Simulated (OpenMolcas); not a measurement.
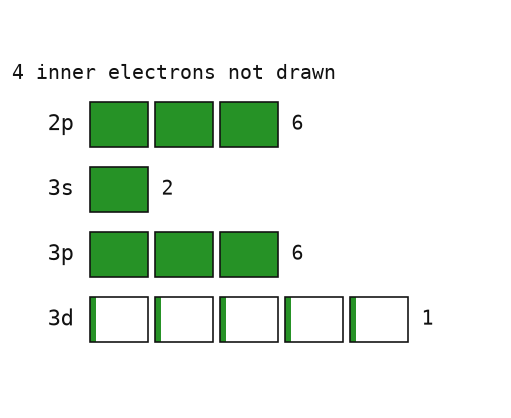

*The outer shells of the leading configuration of the lowest level: a box for each of the 2l + 1 orbitals, shaded by the share of the shell that is filled, with the electron count at the right.*

## Multiconfigurational calculation, with input and output: Ti³⁺

System: Ti³⁺, among 6 point charges of −0.75 e at 1.97 Å, trigonal prism (D3h), axial distortion 1.1, whose field is part of the energies.
Method: state-averaged SS-CASPT2, IPEA shift 0.25, imaginary shift 0.1 hartree, closed shells 3s 3p correlated, active space 1 electron in the shell 3d, basis ANO-RCC-VDZP, DKH2 scalar Hamiltonian, spin-orbit coupling by RASSI with atomic mean-field integrals (OpenMolcas).

### Input
```
&GATEWAY
Coord
1

Ti 0.0 0.0 0.0
Basis=ANO-RCC-VDZP
Group=NoSym
NoMove
AngMom=0.0 0.0 0.0
AMFI
XField
6 Angstrom 0
1.593966 0.000000 1.157659 -0.750000
-0.796983 1.380415 1.157659 -0.750000
-0.796983 -1.380415 1.157659 -0.750000
1.593966 0.000000 -1.157659 -0.750000
-0.796983 1.380415 -1.157659 -0.750000
-0.796983 -1.380415 -1.157659 -0.750000
&SEWARD
&RASSCF
FileOrb=start.orb
Symmetry=1
Spin=2
nActEl=1 0 0
Inactive=9
Ras2=5
CIRoot=5 5 1
SDav=5
CIMx=300
Iter=120 100
PrWF=0.3
OrbListing=Nothing
MaxOrb=0
>>> COPY $Project.JobIph JOB001
&RASSI
NrOfJobIphs=1 5
1 2 3 4 5
IphNames
JOB001
EJob
SpinOrbit
DIPRint=1.0
SOCoupling=1000.0
Subsets=2
Property=9
'ANGMOM' 1 'ANGMOM' 2 'ANGMOM' 3 'MLTPL  1' 1 'MLTPL  1' 2 'MLTPL  1' 3
'AMFI' 1 'AMFI' 2 'AMFI' 3
SOProperty=3
'ANGMOM' 1 'ANGMOM' 2 'ANGMOM' 3
>>> COPY JOB001 $Project.JobIph
&CASPT2
Multistate=5 1 2 3 4 5
NoMult
Frozen=5
IPEA=0.25
Imaginary=0.1
MaxIter=60
WThr=0.0 0.3 0.05
PrWF=0.5
NoMix
```

The file start.orb holds starting orbitals from an earlier step. A driver script formed the levels outside the program, from RASSI's spin-orbit matrix and the CASPT2 energies (for multi-state variants, the effective Hamiltonian), averaged over the components of each term or state. The log and the time are those of the CASPT2 step.

Command:
```bash
OMP_NUM_THREADS=1 MOLCAS_MEM=1689 MOLCAS_PROJECT=a pymolcas a.inp > a.log  # once for each step of the input, in one work folder
```

### The program's output (extracts)
```
--- CASPT2 ---
Orbital specifications:
      -----------------------

      Symmetry species                           1
                                                 a
      Frozen orbitals                            5
      Inactive orbitals                          4
      Active orbitals                            5
      Secondary orbitals                        20
      Deleted orbitals                           0
      Number of basis functions                 34
Type of calculation                        SS-CASPT2
      Fock operator                              state-specific
      IPEA shift                                 0.25
      Real shift                                 0.00
      Imaginary shift                            0.10
      The input orbitals will be transformed to quasi-canonical
Reference energy:        -854.7126935624
      E2 (Non-variational):      -0.2083693286
      Shift correction:          -0.0000859414
      E2 (Variational):          -0.2084552700
      Total energy:            -854.9211488324
      Residual norm:              0.0000007785
      Reference weight:           0.96083
      Contributions to the CASPT2 correlation energy
      Active & Virtual Only:          0.0000000003
      One Inactive Excited:          -0.0398682537
      Two Inactive Excited:          -0.1685010752
Reference energy:        -854.7099383356
      E2 (Non-variational):      -0.2087158574
      Shift correction:          -0.0000864808
      E2 (Variational):          -0.2088023381
      Total energy:            -854.9187406738
      Residual norm:              0.0000008745
      Reference weight:           0.96068
      Contributions to the CASPT2 correlation energy
      Active & Virtual Only:          0.0000000004
      One Inactive Excited:          -0.0402552195
      Two Inactive Excited:          -0.1684606382
::    CASPT2 Root  1     Total energy:   -854.92114883
::    CASPT2 Root  2     Total energy:   -854.91874067
::    CASPT2 Root  3     Total energy:   -854.91821683
::    CASPT2 Root  4     Total energy:   -854.91157182
::    CASPT2 Root  5     Total energy:   -854.91157190
```

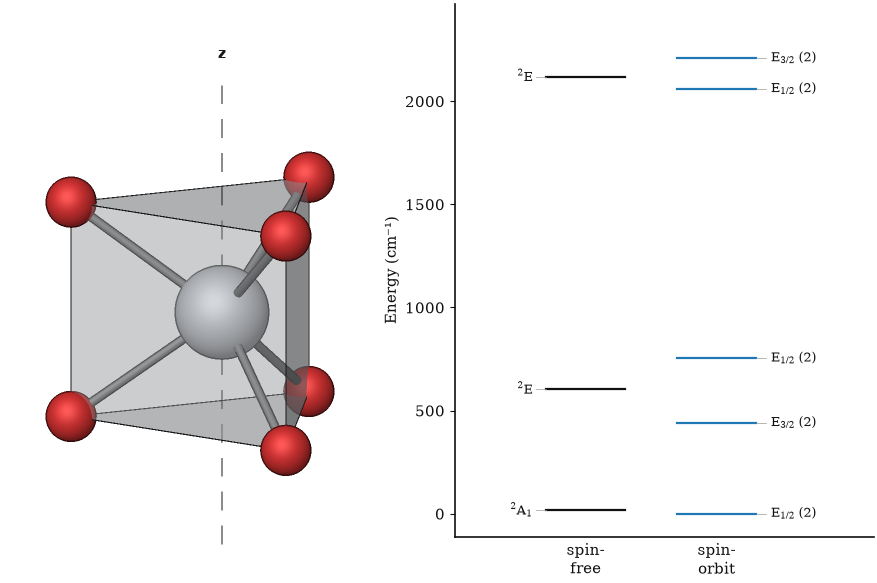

*Ti³⁺ (3d) among 6 point charges of −0.75 e at 1.97 Å, arranged as: trigonal prism (D3h), axial distortion 1.1, with its levels. Labels give the representation in O, Td, D4 or D3 as the site allows (double group for half-integer spin) where it could be assigned and, in brackets, the degeneracy; spin-free states, where drawn, share the zero of the spin-orbit levels.*

The ground level is E₁/₂, a Kramers doublet, 100 % from states of spin multiplicity 2. Its principal g values are 1.55, 1.55 and 1.99. The next level lies at 440 cm⁻¹ (E₃/₂). The lowest spin-free state is ²A₁, from the free-ion D term; of the same spin there follow at 586 cm⁻¹ (²E) and 2,100 cm⁻¹ (²E) above it.

### Results in brief

- outcome: converged
- energy of the lowest spin-free term: −854.92115 hartree
- energy of the lowest spin-orbit level: −854.92123 hartree
- CASPT2 correlation energy: −0.2085 hartree
- largest spread among components of a term: 115.0 cm⁻¹
- lowest reference weight: 0.961
- hardware: 1 thread of Arm Neoverse V2, 24 GiB of memory available, shared host

### Notes

The components of ²E, which symmetry makes degenerate, are split by 115 cm⁻¹ in CASPT2. This is an artefact; the levels of such states rest on averages and are uncertain by about as much. Caveats: point charges lack covalency, field too small at true ligand charges.

Time and hardware: the OpenMolcas run behind this took 0.47 s of wall time on one thread of Arm Neoverse V2. The machine was shared with other jobs.
